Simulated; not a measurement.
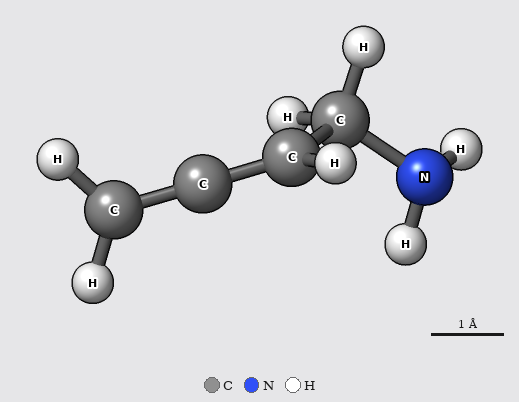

Fig. 1: The input geometry (ball-and-stick view, seen at a tilt). Bond lengths as drawn: C–C 1.30 to 1.50 Å, C–H 1.09 to 1.10 Å, C–N 1.46 Å and H–N 1.01 Å.

Single-point calculation, with input and output: C4H7N

The run: single-point calculation of C4H7N, SMILES C=C=CCN. Method and program: RKS CAM-B3LYP-d4/6-31++G**.

The geometry comes from this level: PBE0-D4/def2-TZVP.

**Input file**
```yaml
crystal:
  periodic: [false, false, false]
  atoms:
    - {symbol: C, position_ang: [-0.478253, 1.962548, 1.559652]}
    - {symbol: C, position_ang: [-0.082048, 0.817549, 1.087298]}
    - {symbol: C, position_ang: [0.319751, -0.322666, 0.606013]}
    - {symbol: C, position_ang: [0.567598, -0.582676, -0.850323]}
    - {symbol: N, position_ang: [-0.221622, -1.724324, -1.288555]}
    - {symbol: H, position_ang: [-1.533438, 2.194497, 1.663965]}
    - {symbol: H, position_ang: [0.233604, 2.721287, 1.869114]}
    - {symbol: H, position_ang: [0.473148, -1.162698, 1.280339]}
    - {symbol: H, position_ang: [0.387601, 0.343364, -1.413532]}
    - {symbol: H, position_ang: [1.624305, -0.840381, -0.985229]}
    - {symbol: H, position_ang: [-1.208525, -1.501371, -1.245923]}
    - {symbol: H, position_ang: [-0.005221, -1.960328, -2.248721]}
basis:
  gaussian: {orbitals: "6-31++G**"}
hamiltonian: {xc: {name: CAM-B3LYP}, dispersion: d4}
```

Launched with:
```bash
dft run in.yaml --threads 4 --pin off --events-out ev --progress --plain --max-ram 10444MiB
```

**Output**
```
Functional definition: CAM-B3LYP
  name "CAM-B3LYP"
  cite "Yanai, Tew & Handy, Chem. Phys. Lett. 393, 51 (2004) doi:10.1016/j.cplett.2004.06.011"
  cite "Iikura, Tsuneda, Yanai & Hirao, J. Chem. Phys. 115, 3540 (2001) doi:10.1063/1.1383587"
  cite "Becke, Phys. Rev. A 38, 3098 (1988) doi:10.1103/PhysRevA.38.3098"
  cite "Lee, Yang & Parr, Phys. Rev. B 37, 785 (1988) doi:10.1103/PhysRevB.37.785"
  cite "Vosko, Wilk & Nusair, Can. J. Phys. 58, 1200 (1980) doi:10.1139/p80-159"
  parameter alpha = 0.19
  parameter beta = 0.46
  parameter omega = 0.33/bohr
  parameter ac = 0.81
  # Exact exchange under (alpha + beta erf(omega r))/r, Becke's under what is left of 1/r.
  exchange = (1 - alpha - beta)*b88_x + beta*b88_x_sr(omega) + alpha*exact_x + beta*exact_x_lr(omega)
  correlation = (1 - ac)*vwn5_c + ac*lyp_c
1402 factors; their error is unknown
398 factors; integrals over basis functions are off by at most 2.1e-5 eV
mean field evaluation 1: about -5738.5721 eV, gradient 6.2e1 eV
mean field evaluation 2: about -5739.2679 eV, gradient 6.1e1 eV
mean field evaluation 4: about -5747.5307 eV, gradient 2.3e0 eV
mean field evaluation 8: about -5747.5458 eV, gradient 3.8e-2 eV
mean field evaluation 16: about -5747.4878 eV, gradient 6.3e-5 eV
mean field -5747.48782205 eV, -211.2162816731 hartree, gradient 6.3e-5 eV, S^2 0.000000; 0 other end points of the search recorded, 0 dependent functions left out
reference -5747.48800453 eV, -211.2162883793 hartree; 19, 19 occupied and 118, 118 virtual orbitals, 1402 factors
Total energy: -5747.65511946 eV, -211.2224297397 hartree
```

**Results in brief**

- outcome: converged
- total energy: −5747.6551 eV
- mean-field energy: −5747.4880 eV
- dispersion energy: −0.1671 eV
- SCF solution under orbital rotations: stable
- hardware: 4 threads of Arm Neoverse V2, 23 GiB of memory available, shared host
- wall time: 1.5 s (CPU time 5.5 s)
- peak memory: 0.27 GiB
